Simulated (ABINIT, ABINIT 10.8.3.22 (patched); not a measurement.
## Completion of the band sum in GW: KZnF3 (Pm-3m)

Can a closure trick stand in for empty bands in GW on KZnF3 (Pm-3m)?

Method: PBE and many-body steps on it, plane waves, in ABINIT 10.8.3.22 (patched build).

## 1. Set-up

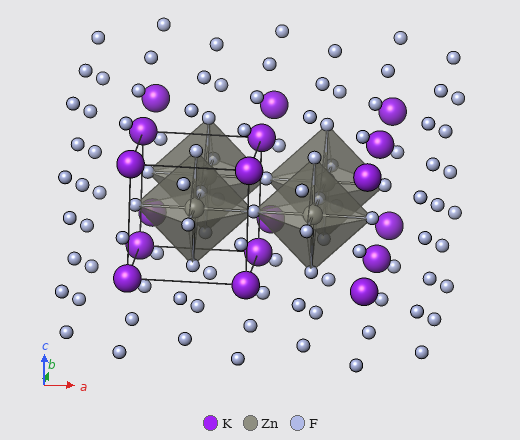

The starting structure, seen slightly off an axis (potassium purple, zinc grey, fluorine light blue). 2×2×1 cells are drawn. Some periodic images of atoms are drawn too.

The cell and positions come from the Crystallography Open Database and are kept as given unless a step says otherwise.

## 2. Empty states on the mesh, 2×2×2 mesh, 81 bands

This step: ABINIT 10.8.3.22 (patched build); DFT, PBE, plane waves, norm-conserving pseudopotentials.

The sums over transitions need many empty states on a uniform mesh; this step solves for them.

Input file run.abi:

```
acell 3*1.0 Angstrom
rprim 
  4.050000000000 0.000000000000 0.000000000000
  0.000000000000 4.050000000000 0.000000000000
  0.000000000000 0.000000000000 4.050000000000
ntypat 3
znucl 19 30 9
natom 5
typat 1 2 3 3 3
xred 
  0.000000000000 0.000000000000 0.000000000000
  0.500000000000 0.500000000000 0.500000000000
  0.500000000000 0.500000000000 0.000000000000
  0.000000000000 0.500000000000 0.500000000000
  0.500000000000 0.000000000000 0.500000000000
pp_dirpath "pseudos"
pseudos "K.upf, Zn.upf, F.upf"
ecut 38
ngkpt 2 2 2
nshiftk 1
shiftk 0 0 0
kptopt 1
chksymbreak 0
iscf -2
irdden 1
istwfk *1
nband 81
nbdbuf 6
tolwfr 1e-09
nstep 60
prtvol 0
indata_prefix "in"
outdata_prefix "out"
tmpdata_prefix "tmp"
```

The run is started by

```sh
$ abinit run.abi > log
```

Numbers of over 12 decimals in the logs are rounded to 6 here.

The program printed:

```text
.Version 10.8.3.22 of ABINIT. v10.8.2 released Aug 2026.

 Symmetries : space group Pm -3 m (#221); Bravais cP (primitive cubic)
[... echo of the input left out ...]
== DATASET  1 ==================================================================
-   mpi_nproc: 1, omp_nthreads: -1 (-1 if OMP is not activated)

--- !DatasetInfo
iteration_state: {dtset: 1, }
dimensions: {natom: 5, nkpt: 4, mband: 81, nsppol: 1, nspinor: 1, nspden: 1, mpw: 5056, }
cutoff_energies: {ecut:  38.0, pawecutdg:  -1.0, }
[...]
1.53786    1.53786    1.65826    1.65826    1.65826    1.66188    1.66188    1.69730
   1.69730    1.69730    1.72069    1.72069    1.72069    1.75973    1.79126    1.79128
   1.79132
 prteigrs : prtvol=0 or 1, do not print more k-points.

== END DATASET(S) ==============================================================
================================================================================

 -outvars: echo values of variables after computation  --------
            nband          81
             nkpt           4
          spgroup         221
 [... the other variables as echoed above ...]

 Calculation completed.
```

Run time: 41 s. Hardware: 1 MPI rank of Arm Neoverse V1, shared host; peak memory 0.09 GiB.

This step gave:

```
gap                                                           : 3.991 eV
k of the valence top                                          : 0.5, 0.5, 0.5
k of the conduction bottom                                    : 0, 0, 0
least direct gap                                              : 5.713 eV
k points computed                                             : 4
lowest point of the top converged band, above the valence top : 43.91 eV
```

On this mesh the gap is 3.991 eV.

The density comes from a self-consistent run that is not shown.

## 3. Screening, 2×2×2 mesh, 75 bands, screening to 122.5 eV

The RPA dielectric matrix is built and inverted for each q.

This step: RPA screening on PBE, plane waves, norm-conserving pseudopotentials.

run.abi, as its differences from that of step 2:

```diff
@@ -23,10 +23,11 @@
 chksymbreak 0
-iscf -2
-irdden 1
 istwfk *1
-nband 81
-nbdbuf 6
-tolwfr 1e-09
-nstep 60
-prtvol 0
+occopt 1
+irdwfk 1
+optdriver 3
+nband 75
+ecuteps 4.5
+inclvkb 2
+awtr 1
+symchi 1
 indata_prefix "in"
```

The run is started by

```sh
$ abinit run.abi > log
```

The program printed:

```text
.Version 10.8.3.22 of ABINIT. v10.8.2 released Aug 2026.

 Symmetries : space group Pm -3 m (#221); Bravais cP (primitive cubic)
[... echo of the input left out ...]
== DATASET  1 ==================================================================
-   mpi_nproc: 1, omp_nthreads: -1 (-1 if OMP is not activated)

--- !DatasetInfo
iteration_state: {dtset: 1, }
dimensions: {natom: 5, nkpt: 4, mband: 75, nsppol: 1, nspinor: 1, nspden: 1, mpw: 5056, }
cutoff_energies: {ecut:  38.0, pawecutdg:  -1.0, }
electrons: {nelect:   5.00000000E+01, charge:   0.00000000E+00, occopt:   1.00000000E+00, tsmear:   1.00000000E-02, }

 SCREENING: Calculation of the susceptibility and dielectric matrices

 Based on a program developped by R.W. Godby, V. Olevano, G. Onida, and L. Reining.
 Incorporated in ABINIT by V. Olevano, G.-M. Rignanese, and M. Torrent.
.Using double precision arithmetic ; gwpc =  8

[... cell and pseudopotentials left out ...]
--------------------------------------------------------------------------------

 ==== K-mesh for the wavefunctions ====
 Number of points in the irreducible wedge :     4
[... list of points left out ...]
 Together with 48 symmetry operations and time-reversal symmetry
 yields     8 points in the full Brillouin Zone.

 ==== Q-mesh for the screening function ====
 Number of points in the irreducible wedge :     4
[... list of points left out ...]
 Together with 48 symmetry operations and time-reversal symmetry
 yields     8 points in the full Brillouin Zone.

 setmesh: FFT mesh size selected  =    30x   30x   30
          total number of points  =        27000

 vcoul_init : cutoff-mode = AUXILIARY_FUNCTION
 q-points for optical limit:   1
     1)      0.000010    0.000020    0.000030

- screening: taking advantage of time-reversal symmetry
- Maximum band index for partially occupied states nbvw = 25
- Remaining bands to be divided among processors   nbcw = 50
- Number of bands treated by each node ~50

 Number of electrons calculated from density =   50.0000; Expected =   50.0000
 average of density, n =  0.111534
 r_s =    1.2887
 omega_plasma =   32.2151 [eV]

 calculating chi0 at frequencies [eV] :
  1    0.000000E+00    0.000000E+00
  2    0.000000E+00    3.221512E+01

--------------------------------------------------------------------------------
  q-point number  1        q = ( 0.000000, 0.000000, 0.000000) [r.l.u.]
--------------------------------------------------------------------------------
[... chi0 elements left out ...]
 For q-point:  0.000010 0.000020 0.000030
  dielectric constant =   2.3086
  dielectric constant without local fields =   2.4416

  Average fulfillment of the sum rule on Im[epsilon] for q-point    1 :     28.66  [%]
[... wings left out ...]
  q-point number  2        q = ( 0.500000, 0.000000, 0.000000) [r.l.u.]
--------------------------------------------------------------------------------
[... chi0 elements left out ...]
  Average fulfillment of the sum rule on Im[epsilon] for q-point    2 :     34.97  [%]

 [... 2 further q-points ...]
```

It took 28 s on 1 MPI rank; peak memory 0.25 GiB.

This step gave:

```yaml
eps_infinity_with_local_fields_on_this_mesh_along_the_program_s_q_direction: 2.309
the_same_without_local_fields: 2.442
plasma_frequency: 32.22 eV
plane_waves_in_the_screening_matrix: 203
```

Local fields lower ε∞ by 5 %. On a Γ-centred mesh this coarse the value itself is usually too large, while a short band sum pulls it down.

## 4. 75 bands

The self-energy is evaluated for the states that the input lists, and the levels follow from it, in one-shot runs by the linearised quasiparticle equation.

This step: G0W0 on PBE, plane waves, norm-conserving pseudopotentials.

run.abi, as its differences from that of step 3:

```diff
@@ -26,8 +26,17 @@
 irdwfk 1
-optdriver 3
+optdriver 4
 nband 75
+gwcalctyp 0
+ecutsigx 38
+symsigma 1
+nkptgw 2
+kptgw 
+  0.5000000000 0.5000000000 0.5000000000
+  0.0000000000 0.0000000000 0.0000000000
+bdgw 
+  24 28
+  23 28
 ecuteps 4.5
-inclvkb 2
-awtr 1
-symchi 1
+irdscr 1
+ppmodel 1
 indata_prefix "in"
```

The run is started by

```sh
$ abinit run.abi > log
```

The program printed:

```text
.Version 10.8.3.22 of ABINIT. v10.8.2 released Aug 2026.

 Symmetries : space group Pm -3 m (#221); Bravais cP (primitive cubic)
[... echo of the input left out ...]
== DATASET  1 ==================================================================
-   mpi_nproc: 1, omp_nthreads: -1 (-1 if OMP is not activated)

--- !DatasetInfo
iteration_state: {dtset: 1, }
dimensions: {natom: 5, nkpt: 4, mband: 75, nsppol: 1, nspinor: 1, nspden: 1, mpw: 5056, }
cutoff_energies: {ecut:  38.0, pawecutdg:  -1.0, }
electrons: {nelect:   5.00000000E+01, charge:   0.00000000E+00, occopt:   1.00000000E+00, tsmear:   1.00000000E-02, }

 SIGMA: Calculation of the GW corrections

 Based on a program developped by R.W. Godby, V. Olevano, G. Onida, and L. Reining.
 Incorporated in ABINIT by V. Olevano, G.-M. Rignanese, and M. Torrent.
.Using double precision arithmetic ; gwpc =  8

[... cell and pseudopotentials left out ...]
--------------------------------------------------------------------------------

 ==== K-mesh for the wavefunctions ====
 Number of points in the irreducible wedge :     4
[... list of points left out ...]
 Together with 48 symmetry operations and time-reversal symmetry
 yields     8 points in the full Brillouin Zone.

 ==== Q-mesh for screening function ====
 Number of points in the irreducible wedge :     4
[... list of points left out ...]
 Together with 48 symmetry operations and time-reversal symmetry
 yields     8 points in the full Brillouin Zone.

 vcoul_init : cutoff-mode = AUXILIARY_FUNCTION
 q-points for optical limit:   1
     1)      0.000010    0.000020    0.000030
 setmesh: FFT mesh size selected  =    45x   45x   45
          total number of points  =        91125

 Number of electrons calculated from density =   50.0000; Expected =   50.0000
 average of density, n =  0.111534
 r_s =    1.2887
 omega_plasma =   32.2151 [eV]

 === KS Band Gaps ===
  >>>> For spin  1
   Minimum direct gap =   5.7127 [eV], located at k-point      :   0.0000  0.0000  0.0000
   Fundamental gap    =   3.9914 [eV], Top of valence bands at :   0.5000  0.5000  0.5000
                                       Bottom of conduction at :   0.0000  0.0000  0.0000
 SIGMA fundamental parameters:
 PLASMON POLE MODEL  1
 number of plane-waves for SigmaX                 4945
 number of plane-waves for SigmaC and W            203
 number of plane-waves for wavefunctions          4945
 number of bands                                    75
 number of independent spin polarizations            1
 number of spinorial components                      1
 number of k-points in IBZ                           4
 number of q-points in IBZ                           4
 number of symmetry operations                      48
 number of k-points in BZ                            8
 number of q-points in BZ                            8
 number of frequencies for dSigma/dE                 9
 frequency step for dSigma/dE [eV]                0.25
 number of omega for Sigma on real axis              0
 max omega for Sigma on real axis  [eV]           0.00
 zcut for avoiding poles [eV]                     0.10

 EPSILON^-1 parameters (SCR file):
 dimension of the eps^-1 matrix on file            203
 dimension of the eps^-1 matrix used               203
 number of plane-waves for wavefunctions          4945
 number of bands                                    75
 number of q-points in IBZ                           4
 number of frequencies                               2
 number of real frequencies                          1
 number of imag frequencies                          1

 matrix elements of self-energy operator (all in [eV])

 Perturbative Calculation

--- !SelfEnergy_ee
iteration_state: {dtset: 1, }
kpoint     : [   0.500,    0.500,    0.500, ]
spin       : 1
KS_gap     :    8.610
QP_gap     :   12.375
Delta_QP_KS:    3.766
data: !SigmaeeData |
     Band     E0 <VxcDFT>   SigX SigC(E0)      Z dSigC/dE  Sig(E)    E-E0       E
       24   2.046 -29.390 -36.513   5.290   0.824  -0.213 -30.901  -1.511   0.535
       25   2.046 -29.390 -36.513   5.290   0.824  -0.213 -30.901  -1.511   0.535
       26  10.655 -11.244  -5.750  -2.950   0.886  -0.129  -8.989   2.255  12.910
       27  10.655 -11.244  -5.750  -2.950   0.886  -0.129  -8.989   2.255  12.910
       28  10.655 -11.244  -5.750  -2.950   0.886  -0.129  -8.989   2.255  12.910

--- !SelfEnergy_ee
iteration_state: {dtset: 1, }
kpoint     : [   0.000,    0.000,    0.000, ]
spin       : 1
KS_gap     :    5.713
QP_gap     :    9.027
Delta_QP_KS:    3.314
data: !SigmaeeData |
     Band     E0 <VxcDFT>   SigX SigC(E0)      Z dSigC/dE  Sig(E)    E-E0       E
       23   0.324 -22.630 -29.881   5.384   0.810  -0.234 -24.143  -1.513  -1.188
       24   0.324 -22.630 -29.881   5.384   0.810  -0.234 -24.143  -1.513  -1.188
       25   0.324 -22.630 -29.881   5.384   0.810  -0.234 -24.143  -1.513  -1.188
       26   6.037 -13.076  -8.140  -2.883   0.878  -0.139 -11.275   1.802   7.839
       27  10.915  -9.920  -4.552  -2.816   0.895  -0.117  -7.636   2.285  13.199
       28  10.915  -9.920  -4.552  -2.816   0.895  -0.117  -7.636   2.285  13.199

== END DATASET(S) ==============================================================
================================================================================

 -outvars: echo values of variables after computation  --------
           etotal      0.0000000000E+00
            nband          75
             nkpt           4
          spgroup         221
 [... the other variables as echoed above ...]

 Calculation completed.
```

The job ended after 12 s (1 MPI rank; peak memory 0.29 GiB).

Numbers from this step:

| Property | Result |
| --- | --- |
| G0W0 gap on the points computed | 7.304 eV |
| starting gap on the mesh | 3.991 eV |
| k of the valence top | 0.5, 0.5, 0.5 |
| k of the conduction bottom | 0, 0, 0 |
| Z at the valence top | 0.824 |
| Z at the conduction bottom | 0.878 |
| least direct G0W0 gap on the computed points | 9.027 eV |

The gap on the mesh goes from 3.99 eV to 7.30 eV, a correction of +3.31 eV.

## 5. Screening, 2×2×2 mesh, 33 bands, screening to 122.5 eV

This step: RPA screening on PBE, plane waves, norm-conserving pseudopotentials.

run.abi, as its differences from that of step 4:

```diff
@@ -26,17 +26,8 @@
 irdwfk 1
-optdriver 4
-nband 75
-gwcalctyp 0
-ecutsigx 38
-symsigma 1
-nkptgw 2
-kptgw 
-  0.5000000000 0.5000000000 0.5000000000
-  0.0000000000 0.0000000000 0.0000000000
-bdgw 
-  24 28
-  23 28
+optdriver 3
+nband 33
 ecuteps 4.5
-irdscr 1
-ppmodel 1
+inclvkb 2
+awtr 1
+symchi 1
 indata_prefix "in"
```

The run is started by

```sh
$ abinit run.abi > log
```

The program printed:

```text
.Version 10.8.3.22 of ABINIT. v10.8.2 released Aug 2026.

 Symmetries : space group Pm -3 m (#221); Bravais cP (primitive cubic)
[... echo of the input left out ...]
== DATASET  1 ==================================================================
-   mpi_nproc: 1, omp_nthreads: -1 (-1 if OMP is not activated)

--- !DatasetInfo
iteration_state: {dtset: 1, }
dimensions: {natom: 5, nkpt: 4, mband: 33, nsppol: 1, nspinor: 1, nspden: 1, mpw: 5056, }
cutoff_energies: {ecut:  38.0, pawecutdg:  -1.0, }
electrons: {nelect:   5.00000000E+01, charge:   0.00000000E+00, occopt:   1.00000000E+00, tsmear:   1.00000000E-02, }

 SCREENING: Calculation of the susceptibility and dielectric matrices

 Based on a program developped by R.W. Godby, V. Olevano, G. Onida, and L. Reining.
 Incorporated in ABINIT by V. Olevano, G.-M. Rignanese, and M. Torrent.
.Using double precision arithmetic ; gwpc =  8

[... cell and pseudopotentials left out ...]
--------------------------------------------------------------------------------

 ==== K-mesh for the wavefunctions ====
 Number of points in the irreducible wedge :     4
[... list of points left out ...]
 Together with 48 symmetry operations and time-reversal symmetry
 yields     8 points in the full Brillouin Zone.

 ==== Q-mesh for the screening function ====
 Number of points in the irreducible wedge :     4
[... list of points left out ...]
 Together with 48 symmetry operations and time-reversal symmetry
 yields     8 points in the full Brillouin Zone.

 setmesh: FFT mesh size selected  =    30x   30x   30
          total number of points  =        27000

 vcoul_init : cutoff-mode = AUXILIARY_FUNCTION
 q-points for optical limit:   1
     1)      0.000010    0.000020    0.000030

- screening: taking advantage of time-reversal symmetry
- Maximum band index for partially occupied states nbvw = 25
- Remaining bands to be divided among processors   nbcw = 8
- Number of bands treated by each node ~8

 Number of electrons calculated from density =   50.0000; Expected =   50.0000
 average of density, n =  0.111534
 r_s =    1.2887
 omega_plasma =   32.2151 [eV]

 calculating chi0 at frequencies [eV] :
  1    0.000000E+00    0.000000E+00
  2    0.000000E+00    3.221512E+01

--------------------------------------------------------------------------------
  q-point number  1        q = ( 0.000000, 0.000000, 0.000000) [r.l.u.]
--------------------------------------------------------------------------------
[... chi0 elements left out ...]
 For q-point:  0.000010 0.000020 0.000030
  dielectric constant =   1.9028
  dielectric constant without local fields =   1.9888

  Average fulfillment of the sum rule on Im[epsilon] for q-point    1 :      6.72  [%]
[... wings left out ...]
  q-point number  2        q = ( 0.500000, 0.000000, 0.000000) [r.l.u.]
--------------------------------------------------------------------------------
[... chi0 elements left out ...]
  Average fulfillment of the sum rule on Im[epsilon] for q-point    2 :     11.16  [%]

 [... 2 further q-points ...]
```

The job ended after 7.2 s (1 MPI rank; peak memory 0.24 GiB).

Numbers from this step:

```
ε∞ with local fields, on this mesh, along the program's q direction : 1.903
the same without local fields                                       : 1.989
plasma frequency                                                    : 32.22 eV
plane waves in the screening matrix                                 : 203
```

[end of part 1 of 2]

[Paths, hosts, dates, memory and timing lines, banners, echoed tables and standing remarks are left out of the program output.]

[Logs are printed without paths, hosts, clocks, repeated set-up lines and the standing remarks that a program may print on its own settings, such as how far it seeks lower states.]

[Runs of the session that timed out or met a known fault of the program may be left out.]

[Hosts, paths, dates, database ids (printed as entryN), source tags and the programs' standing remarks are cut or masked in the printed files.]

[G0W0 gaps are taken among the corrected bands and points alone; a level outside them can change the order at an edge.]

[Where the unnamed code stands beside ABINIT at settings called matched, ABINIT's density can come from a denser mesh and the files from another edition; pairs whose starting gaps differed by over 0.03 eV were left out, so agreement reads better than it is.]
